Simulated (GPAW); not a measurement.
The Se K edge of atom 3 in ZnCdTeSe (R3m), with 3 Zn at 2.61 Å and 1 Cd at 2.67 Å (tetrahedral, site symmetry 3m), was computed in 2 ways: excited-electron core hole (neutral cell) and no core hole. Program and functional: GPAW, LDA, Gaussian full width 2.33 eV up to 4 eV, rising linearly to 3.5 eV at 25 eV; cells of 4 and 12 atoms (the run without a hole in the smaller).

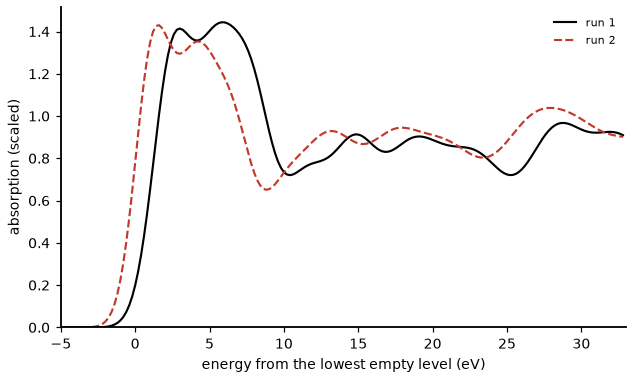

Each run is counted from its own lowest empty level or Fermi level and scaled to a mean of 1 over its first 20 eV.

**Question.** Which run is which?

Run 1: no core hole (area from −2 to 6 eV 7.0, main maxima 3.0 eV (1.41), 5.8 eV (1.44), 14.8 eV (0.91) and 28.8 eV (0.97)). Run 2: excited-electron core hole (neutral cell) (area from −2 to 6 eV 8.3, main maxima 1.6 eV (1.43), 4.2 eV (1.35), 18.0 eV (0.95) and 28.0 eV (1.04)). With each curve scaled to its own mean, the area from −2 to 6 eV with the hole is 8.3 against 7.0, and the centre of weight from −1 to 20 eV moves by -0.4 eV: the hole pulls the absorber's empty states down.

Run times and hardware (GPAW, LDA, ZnCdTeSe, cutoff 430 eV), all on 4 MPI ranks of Arm Neoverse V2, shared host:

| run | atoms | k-mesh | spectrum's k-mesh | empty bands | core hole | wall time |
| --- | --- | --- | --- | --- | --- | --- |
| SCF | 4 | 7×7×7 | – | – | – | 72 s |
| core-level spectrum | 4 | 9×9×9 | 7×7×7 | 74 | – | 6.1 min |
| core-level spectrum | 12 | 4×4×4 | 4×4×4 | 215 | XCH | 13 min |

[Hosts, paths, dates, database ids (printed as entryN), source tags and the programs' standing remarks are cut or masked in the printed files.]

[Lists of maxima count a maximum above −3 eV only where it reaches 4 % of the highest in the window and stands out from its surroundings by 2 % of it (1.5 % where it reaches 55 %); shoulders and weaker maxima are passed over, and of the rest the first, up to two pre-edge ones and the few strongest are named.]
